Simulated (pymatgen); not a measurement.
# NaVS₂: X-ray and neutron lines compared

NaVS₂ (space group R3m, No. 160), with a = 3.346 Å and c = 21.020 Å. Both patterns were computed from this one structure by kinematic theory, for Cu Kα radiation (1.5418 Å) and neutrons of 2.52 Å (nuclear scattering alone). The axis d doesn’t depend on the wavelength, so lines of the same planes stand at the same place.

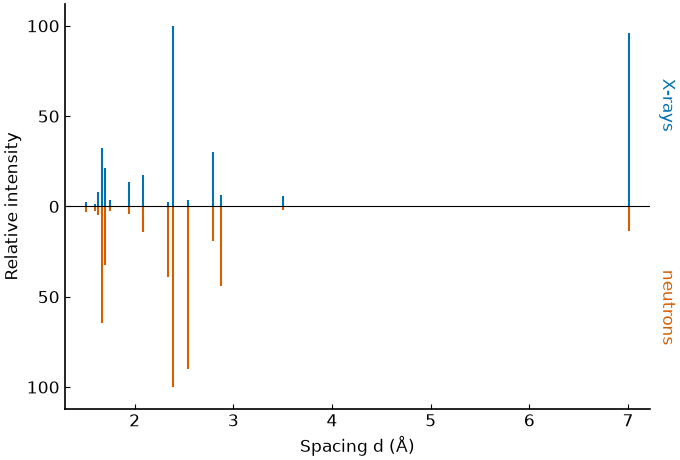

(015), at d = 2.386 Å, is the strongest line with both in the range shown. (104) goes from 4 % with X-rays to 90 % with neutrons. (003) goes from 96 % with X-rays to 14 % with neutrons. X-rays scatter from electrons, so V with 23 of them outweighs Na with 11, and the atoms' scattering falls off towards small d. Neutrons scatter from nuclei, without such a fall-off, and with scattering lengths that have nothing to do with the number of electrons: −0.4 fm for V, 2.8 fm for S and 3.6 fm for Na. The negative sign of V means a phase opposite to that of the other nuclei. The X-ray pattern was computed with B factors of 0.5 to 0.6 Å², the neutron pattern with B factors of 1.5 to 1.8 Å². Both patterns are scaled to their strongest line in the range shown; lines under about 0.5 % are missing.

Run times and hardware (pymatgen, NaVS2), all on 1 thread of Arm Neoverse N1, shared host:

| run | wall time |
| --- | --- |
| X-ray powder pattern | 2.4 s |
| neutron powder pattern | 2.2 s |
